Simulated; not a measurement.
# Relaxation around a Br vacancy in Li₆MgBr₈

A Br vacancy in Li₆MgBr₈, a crystal with space group Fm3̄m: neutral, in a supercell of 59 atoms whose total spin moment was set to 1 μB. The atoms were relaxed with PBEsol.

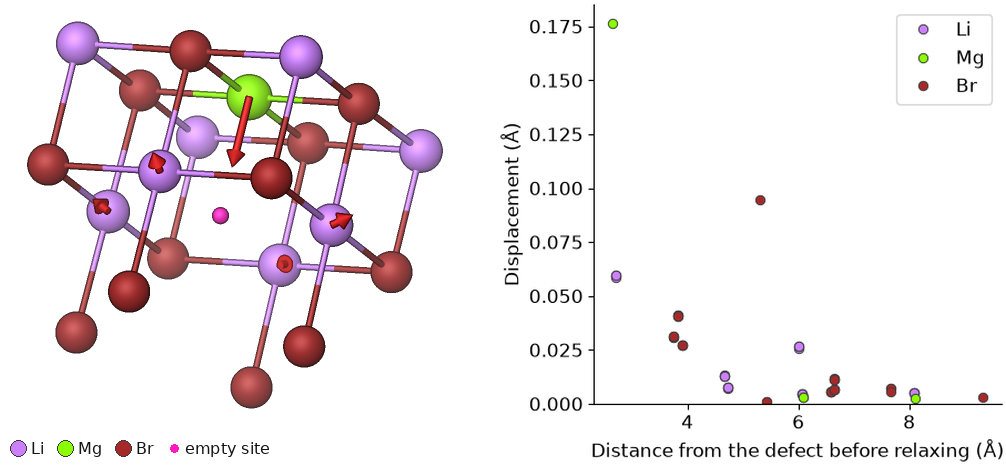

Left: the surroundings of the defect before relaxing, with arrows 9 times as long as the displacements. Right: how far each atom moves.

The nearest neighbours of the empty site are one Mg and four Li. Some of them move toward it and others away: Mg from 2.65 Å to 2.48 Å; Li from 2.71 Å to 2.76 Å. The largest displacement is 0.18 Å; beyond 5.4 Å, half the shortest distance between a defect and its periodic image, no atom moves by more than 0.03 Å.

Cost of the run (relaxation of atoms, PBEsol, spin-polarised, Li24Mg4Br31, 59 atoms, k-mesh 1×1×1, cutoff 420 eV): 52 s of wall time on 4 threads of Arm Neoverse V2, shared host.
